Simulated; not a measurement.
Run report: WSe2, single-point calculation

- system: WSe2 (P6₃/mmc, 6 atoms in the cell)
- method: DFT, LDA, all-electron LAPW, scalar-relativistic; levels at fixed fractional wave vectors of a strained or displaced cell, no spin polarisation

The structure derives from an entry of the Crystallography Open Database. It belongs to a series of runs on one base structure; here: film at in-plane strain +0.01.

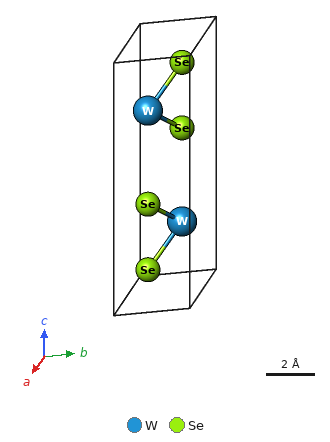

**Figure 1.** The structure as given in the input (ball-and-stick view of the cell of the calculation, seen at an oblique angle). An atom can appear more than once, as a periodic image. Near neighbours in the periodic cell (some may lie outside the picture): W has 6 Se at 2.52 Å; Se has 3 W at 2.52 Å.

**Input**
```yaml
crystal:
  lattice:
    - [3.28219755692, 0.0, 0.0]
    - [-1.64109877846, 2.84246646453, 0.0]
    - [0.0, 0.0, 12.76115451827]
  atoms:
    - { symbol: W, position: [0.333333333333, 0.666666666667, 0.25] }
    - { symbol: W, position: [0.666666666667, 0.333333333333, 0.75] }
    - { symbol: Se, position: [0.333333333333, 0.666666666667, 0.620352705888] }
    - { symbol: Se, position: [0.666666666667, 0.333333333333, 0.120352705888] }
    - { symbol: Se, position: [0.333333333333, 0.666666666667, 0.879647294112] }
    - { symbol: Se, position: [0.666666666667, 0.333333333333, 0.379647294112] }
kpoints:
  mp_grid: { grid: [8, 8, 2] }
scf:
  occupations: { method: fixed }
  convergence: { dr2_threshold: 1.0e-10 }
hamiltonian:
  xc: lda
  pseudopotentials: { kind: all_electron, lapw: { basis_error: 0.0005 } }
output:
  forces: true
  stress: true
  eigenstates:
    kpoints:
      - [0.0, 0.0, 0.0]
      - [-0.363201352, 0.181600676, 0.0]
      - [-0.181600676, -0.181600676, 0.0]
      - [-0.181600676, 0.363201352, 0.0]
      - [-0.666666667, 0.333333333, 0.0]
      - [0.0, 0.0, -0.5]
      - [-0.5, 0.0, 0.0]
      - [-0.5, 0.5, 0.0]
      - [0.0, -0.5, 0.0]
      - [-0.5, 0.0, -0.5]
      - [-0.5, 0.5, -0.5]
      - [0.0, -0.5, -0.5]
  eigenvalues: true
```

Hardware: 1 thread of Arm Neoverse V2, 24 GiB of memory available, shared host.

Run as:
```bash
dft run input.yaml --threads 1 --pin off --max-ram 3072MiB --backend cpu --events-out ev --progress --plain --runs-dir out
```

**The program's output**
```
LAPW: plane waves up to 9.498 Å⁻¹, error target 5.0e-4 eV per atom; small_component_spin mean_spin; Se in spheres of 1.200 Å, 24 of its electrons in bands, Dirac shells []; W in spheres of 1.316 Å, 44 of its electrons in bands, Dirac shells [] (how accurate: hamiltonian.pseudopotentials.lapw.basis_error, Limitations)
Engine: dft, aarch64-unknown-linux-gnu
Pseudopotentials: kind: all_electron
Pseudopotential: W, LAPW, valence charge 44, lapw/all_electron/scalar/gaussian/W, Koelling and Harmon's equation, gaussian nucleus
Pseudopotential: Se, LAPW, valence charge 24, lapw/all_electron/scalar/gaussian/Se, Koelling and Harmon's equation, gaussian nucleus
Functional definition: SPW92
  exchange = slater_x
  correlation = pw_c
davidson cushion auto → on  (no smearing: the cushion is to keep the highest requested band from converging to the state above it; pin scf.eigensolver.cushion to override)
Crystal: 6 atoms, lattice volume = 119.056 Å³
Basis set: ecut = 343.6975665982015 eV, 1695 PW (Γ), exchange–correlation at level 2
Bands: 111, of which v1, the nominal top of the filled ones, is band 92 counted from 1 (91 counted from 0)
Symmetry: 24 space group operations
Space group: P63/mmc (ITA 194), of the structure as read, at distance tolerance 4.9e-5 Å
k-points: 20 of 128
Non-local potential: W, projectors of the file, none
Non-local potential: Se, projectors of the file, none
Initial density: superposition of atomic densities (chi_scale 0.1, normalization cell, long waves kept (reshape's long-wave potential 0.08 eV rms))
Initial wavefunctions: plane waves of lowest kinetic energy (no species holds an atomic orbital)
Functional: x = slater, c = lda
iter 1 solved again at ethr=9.29e-4 eV; its pass at ethr=1.00e-1 eV (dr2=1.71e0 eV) is discarded
SCF iter   1: F=—  HF=-1142058.946850 eV  |F-HF|=—  |Δ(HF+E_count)|=         —  Δρ=2.75e-2  dr2=1.71e0  ethr=9.29e-4  ⟨swp⟩=2.0  Hψ=13637  notcnv=0
preconditioner: auto → Resta (q_TF=auto, 2.934 Å⁻¹)  ε∞=2.6  [insulator: Δε(μ)=1.040 eV  Ē_g=21.688 eV  n_scr=52 (ndim 8)  ℏωp=27.2 eV  f_vac=0.144  ε∞_Penn≈2.6]
SCF iter   2: F=—  HF=-1142058.424118 eV  |F-HF|=—  |Δ(HF+E_count)|=   5.23e-1  Δρ=1.39e-2  dr2=3.12e-1  ethr=9.29e-4  ⟨swp⟩=3.0  Hψ=6978  notcnv=0
SCF iter   3: F=—  HF=-1142058.355316 eV  |F-HF|=—  |Δ(HF+E_count)|=   6.88e-2  Δρ=5.26e-3  dr2=4.96e-2  ethr=1.70e-4  ⟨swp⟩=3.0  Hψ=7019  notcnv=0
SCF iter   4: F=—  HF=-1142058.329626 eV  |F-HF|=—  |Δ(HF+E_count)|=         —  Δρ=2.52e-3  dr2=2.31e-2  ethr=2.70e-5  ⟨swp⟩=2.4  Hψ=6909  notcnv=0
the basis was enlarged: its passes take 596.8 KiB over the memory plan, 1 of 1 planned eigensolver slots
SCF iter   5: F=—  HF=-1142058.324332 eV  |F-HF|=—  |Δ(HF+E_count)|=   5.29e-3  Δρ=1.25e-3  dr2=2.89e-3  ethr=1.26e-5  ⟨swp⟩=3.0  Hψ=6940  notcnv=0
iter 6 solved again at ethr=1.22e-7 eV; its pass at ethr=1.57e-6 eV (dr2=2.24e-4 eV) is discarded
SCF iter   6: F=—  HF=-1142058.324007 eV  |F-HF|=—  |Δ(HF+E_count)|=   3.25e-4  Δρ=3.80e-4  dr2=2.24e-4  ethr=1.22e-7  ⟨swp⟩=2.0  Hψ=11800  notcnv=0
SCF iter   7: F=—  HF=-1142058.324036 eV  |F-HF|=—  |Δ(HF+E_count)|=   2.89e-5  Δρ=1.03e-4  dr2=2.50e-5  ethr=1.22e-7  ⟨swp⟩=3.0  Hψ=6941  notcnv=0
SCF iter   8: F=—  HF=-1142058.324037 eV  |F-HF|=—  |Δ(HF+E_count)|=   1.07e-6  Δρ=2.85e-5  dr2=1.50e-6  ethr=1.36e-8  ⟨swp⟩=3.0  Hψ=7079  notcnv=0
SCF iter   9: F=—  HF=-1142058.324037 eV  |F-HF|=—  |Δ(HF+E_count)|=   7.47e-8  Δρ=1.07e-5  dr2=3.15e-7  ethr=8.15e-10  ⟨swp⟩=3.0  Hψ=7057  notcnv=0
SCF iter  10: F=—  HF=-1142058.324037 eV  |F-HF|=—  |Δ(HF+E_count)|=   8.66e-8  Δρ=3.22e-6  dr2=1.57e-8  ethr=1.71e-10  ⟨swp⟩=3.0  Hψ=7050  notcnv=0
SCF iter  11: F=—  HF=-1142058.324037 eV  |F-HF|=—  |Δ(HF+E_count)|=   1.05e-8  Δρ=6.32e-7  dr2=5.57e-10  ethr=3.20e-11 (applied; sched 8.55e-12)  ⟨swp⟩=3.0  Hψ=7079  notcnv=0
SCF iter  12: F=—  HF=-1142058.324037 eV  |F-HF|=—  |Δ(HF+E_count)|=   3.26e-9  Δρ=1.23e-7  dr2=2.92e-11  ethr=3.08e-11 (applied; sched 1.00e-12)  ⟨swp⟩=2.0  Hψ=6900  notcnv=0
SCF iter  13: F=-1142058.324037 eV  HF=-1142058.324037 eV  |F-HF|=6.98e-10  |Δ(HF+E_count)|=   1.40e-9  Δρ=5.20e-8  dr2=5.38e-12  ethr=3.08e-11 (applied; sched 1.00e-12)  ⟨swp⟩=2.0  Hψ=6900  notcnv=0
SCF 1 converged in 13 iterations: F = -1142058.324037 eV  dr2 = 5.38e-12
```

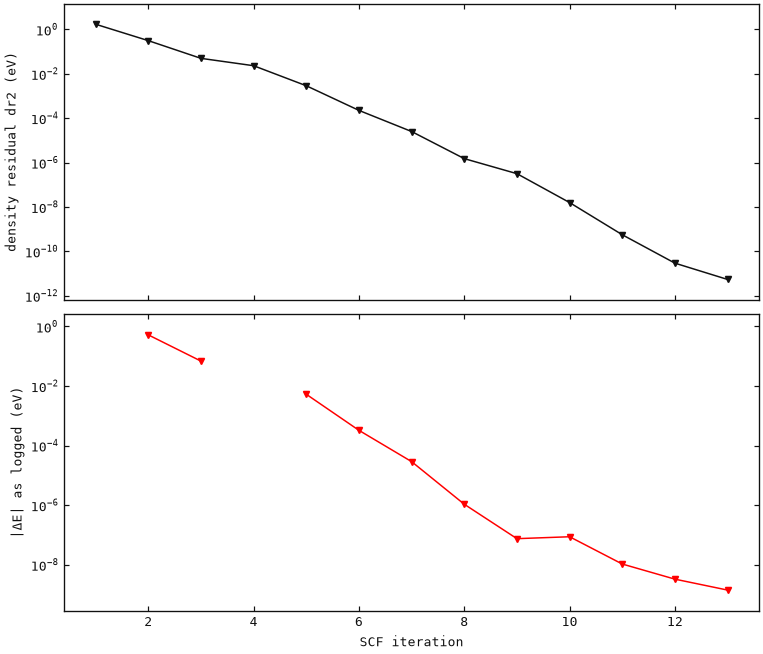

**Figure 2.** Convergence of the self-consistent field: density residual dr2 and size of the energy change against the SCF iteration. The residual falls at every step.

```
NSCF: frozen V_eff on 12 k-points
SCF converged after 13 iterations
Free energy (F): -1142058.324037 eV
Harris-Foulkes:  -1142058.324037 eV  (|F-HF|=6.98e-10)
Internal energy: -1142058.324037 eV  (E = F + TS)
E sigma→0 (E₀):  -1142058.324037 eV
Fermi energy:    15.317877 eV
--- Per-component energies (eV) ---
  E_band       = -15731.055100
  E_kinetic    = 1253258.120295
  E_xc         = -26390.618432
  E_electrostatic = -2368925.825900  (all electrons and nuclei)
  E_smearing   = -0.000000  (= −TS)
  E_closure    = 0.000000  (closes the sum)
  E_atoms      = -1142012.768069  (free atoms, spherical and without spin; not in F)
  Σ components = -1142058.324037   (vs F -1142058.324037, Δ=0.00e0)
  Basis errors (estimates in eV, not in F): energy 2.0e-4 per atom: plane waves 1.8e-4 (1.0e-4 summed), levels above the bands 0.0e0, relativity 7.2e-9, radial functions 2.2e-5, core shells 9.4e-8; eigenvalues (radial functions only) 6.8e-7; not estimated: angular momenta, meshes, grids; target (lapw.basis_error) 5.0e-4; muffin-tin radii Se 1.200 Å, W 1.316 Å
--- Forces (eV/Å), atoms counted from 1 ---
  atom   1  W     -0.00000000     0.00000000     0.00000000
  atom   2  W     -0.00000000    -0.00000000     0.00000000
  atom   3  Se    -0.00000000     0.00000000    -0.00321728
  atom   4  Se     0.00000000    -0.00000000    -0.00321728
  atom   5  Se     0.00000000     0.00000000     0.00321728
  atom   6  Se    -0.00000000    -0.00000000     0.00321728
  max |Σ_I F_I| component: 1.85e-17 eV/Å
--- Stress (GPa, compression-positive) ---
       -2.300863       0.000000       0.000000
       -0.000000      -2.300863       0.000000
        0.000000       0.000000       0.030426
  P = ⅓ Tr σ = -1.5238 GPa (-15.238 kbar)
--- Band table (eV; the first three rows and the last of 20) ---
  k-point 0: bands = ["-402.0872", "-402.0872", "-402.0819", "-402.0819", "-402.0819", "-402.0819", "-217.6894", "-217.6894", "-217.6894", "-217.6894", "-217.6791", "-217.6791", "-217.6791", "-217.6791", "-217.6747", "-217.6747", "-191.8986", "-191.8986", "-191.8986", "-191.8985", "-131.9495", "-131.9495", "-131.9495", "-131.9495", "-131.9495", "-131.9495", "-131.9495", "-131.9495", "-131.9103", "-131.9103", "-131.9103", "-131.9103", "-58.9699", "-58.9699", "-32.7190", "-32.7190", "-32.7189", "-32.7189", "-32.7182", "-32.7182", "-32.7181", "-32.7181", "-32.6922", "-32.6922", "-32.6918", "-32.6918", "-32.6910", "-32.6910", "-32.6907", "-32.6907", "-32.6808", "-32.6805", "-32.6783", "-32.6780", "-23.2659", "-23.2658", "-23.1258", "-23.1258", "-23.1258", "-23.1258", "-13.2887", "-13.2887", "-13.2887", "-13.2887", "-13.2790", "-13.2790", "-13.2732", "-13.2732", "-13.2732", "-13.2732", "-13.2702", "-13.2702", "-13.2662", "-13.2662", "-0.1808", "0.1040", "1.0391", "1.5214", "7.9843", "9.2121", "11.5468", "12.4583", "12.4583", "12.4778", "12.4778", "13.6045", "13.6045", "13.6680", "13.6680", "14.1215", "14.3534", "15.3179", "17.8819", "17.8819", "17.9367", "17.9367", "17.9996", "17.9996", "18.2433", "18.2433", "19.6881", "20.3595", "22.8392", "23.3594", "23.6474", "25.3376", "25.3376", "25.4287", "25.9435", "25.9435", "26.3233"]
  k-point 1: bands = ["-402.0872", "-402.0872", "-402.0819", "-402.0819", "-402.0819", "-402.0819", "-217.6894", "-217.6894", "-217.6894", "-217.6894", "-217.6791", "-217.6791", "-217.6791", "-217.6791", "-217.6747", "-217.6747", "-191.8986", "-191.8986", "-191.8985", "-191.8985", "-131.9495", "-131.9495", "-131.9495", "-131.9495", "-131.9495", "-131.9495", "-131.9495", "-131.9495", "-131.9103", "-131.9103", "-131.9103", "-131.9103", "-58.9699", "-58.9699", "-32.7189", "-32.7189", "-32.7189", "-32.7189", "-32.7182", "-32.7182", "-32.7182", "-32.7182", "-32.6921", "-32.6921", "-32.6921", "-32.6921", "-32.6908", "-32.6908", "-32.6908", "-32.6908", "-32.6806", "-32.6806", "-32.6781", "-32.6781", "-23.2658", "-23.2658", "-23.1258", "-23.1258", "-23.1258", "-23.1258", "-13.2887", "-13.2887", "-13.2887", "-13.2887", "-13.2790", "-13.2790", "-13.2732", "-13.2732", "-13.2732", "-13.2732", "-13.2702", "-13.2702", "-13.2662", "-13.2662", "-0.0611", "-0.0611", "1.2994", "1.2994", "8.4897", "8.4897", "12.4678", "12.4678", "12.4678", "12.4678", "12.6543", "12.6543", "13.6362", "13.6362", "13.6362", "13.6362", "15.1144", "15.1144", "17.8882", "17.8882", "17.8882", "17.8882", "18.1418", "18.1418", "18.1418", "18.1418", "20.0562", "20.0562", "23.0700", "23.0700", "24.2930", "24.2930", "25.6079", "25.6079", "25.6079", "25.6079", "26.7645"]
  k-point 2: bands = ["-402.0872", "-402.0872", "-402.0819", "-402.0819", "-402.0819", "-402.0819", "-217.6894", "-217.6894", "-217.6894", "-217.6894", "-217.6791", "-217.6791", "-217.6791", "-217.6791", "-217.6747", "-217.6747", "-191.8986", "-191.8986", "-191.8985", "-191.8985", "-131.9495", "-131.9495", "-131.9495", "-131.9495", "-131.9495", "-131.9495", "-131.9495", "-131.9495", "-131.9103", "-131.9103", "-131.9103", "-131.9103", "-58.9683", "-58.9683", "-32.7188", "-32.7187", "-32.7184", "-32.7183", "-32.7183", "-32.7182", "-32.7176", "-32.7175", "-32.6924", "-32.6923", "-32.6920", "-32.6920", "-32.6914", "-32.6911", "-32.6911", "-32.6907", "-32.6805", "-32.6802", "-32.6780", "-32.6777", "-23.2583", "-23.2583", "-23.1622", "-23.1622", "-23.1342", "-23.1342", "-13.2888", "-13.2888", "-13.2882", "-13.2881", "-13.2780", "-13.2780", "-13.2739", "-13.2739", "-13.2734", "-13.2734", "-13.2697", "-13.2697", "-13.2675", "-13.2675", "0.0564", "0.3388", "1.1678", "1.6225", "8.2857", "9.5081", "11.3083", "11.7848", "11.8342", "12.6792", "12.7168", "12.7746", "13.2238", "13.3021", "13.5395", "14.1601", "14.4641", "14.8836", "17.2735", "17.5029", "17.6811", "17.7035", "17.7291", "17.9800", "18.2137", "18.3743", "20.8541", "21.4045", "23.6105", "23.8931", "24.5020", "24.5807", "24.9582", "25.3115", "25.7564", "26.1199", "26.3881"]
  k-point 19: bands = ["-402.0872", "-402.0872", "-402.0819", "-402.0819", "-402.0819", "-402.0819", "-217.6894", "-217.6894", "-217.6894", "-217.6894", "-217.6791", "-217.6791", "-217.6791", "-217.6791", "-217.6747", "-217.6747", "-191.8985", "-191.8985", "-191.8985", "-191.8985", "-131.9495", "-131.9495", "-131.9495", "-131.9495", "-131.9495", "-131.9495", "-131.9495", "-131.9495", "-131.9103", "-131.9103", "-131.9103", "-131.9103", "-58.9581", "-58.9581", "-32.7176", "-32.7176", "-32.7164", "-32.7164", "-32.7151", "-32.7151", "-32.7151", "-32.7151", "-32.6940", "-32.6940", "-32.6930", "-32.6930", "-32.6920", "-32.6920", "-32.6918", "-32.6918", "-32.6784", "-32.6784", "-32.6756", "-32.6756", "-23.3280", "-23.3280", "-23.2568", "-23.2568", "-23.2086", "-23.2086", "-13.2885", "-13.2885", "-13.2861", "-13.2861", "-13.2770", "-13.2770", "-13.2767", "-13.2767", "-13.2749", "-13.2749", "-13.2710", "-13.2710", "-13.2665", "-13.2665", "2.2329", "2.2329", "2.3797", "2.3797", "9.2247", "9.2247", "9.4611", "9.4611", "10.6434", "10.6434", "11.0987", "11.0987", "11.8276", "11.8276", "12.6080", "12.6080", "14.7007", "14.7007", "16.7279", "16.7279", "17.7526", "17.7526", "18.2942", "18.2942", "19.5523", "19.5523", "21.0472", "21.0472", "22.1510", "22.1510", "23.6989", "23.6989", "25.6059", "25.6059", "26.5023", "26.5023", "26.6418"]
```

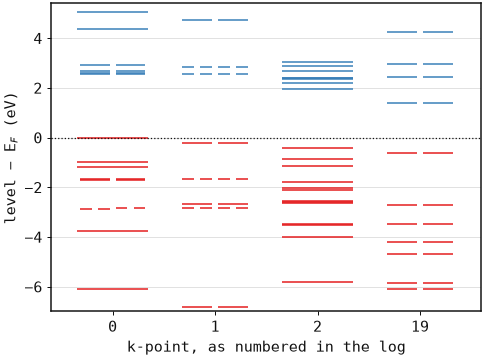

**Figure 3.** Kohn–Sham levels near the Fermi level (dotted) at the few k-points that the log prints; levels within 0.02 eV of each other stand side by side. Among these points the highest filled and lowest empty levels are 1.41 eV apart; the gap on the full mesh, 0.97 eV, has an edge at a point that isn't printed.

**Summary**

| quantity | value |
| --- | --- |
| outcome | converged |
| space group (tolerance 0.01 Å) | P6₃/mmc (194) |
| electrons in bands (core shells apart) | 184 |
| free energy | −1142058.3240 eV |
| Fermi energy | 15.318 eV |
| gap on the k-point mesh | 0.97 eV |
| pressure | −1.52 GPa |
| largest force (length of the vector) | 0.003 eV/Å |
| wall time | 3 min |
| peak memory | 0.79 GiB |

**Notes**

Spin–orbit coupling is left out, which matters for W.
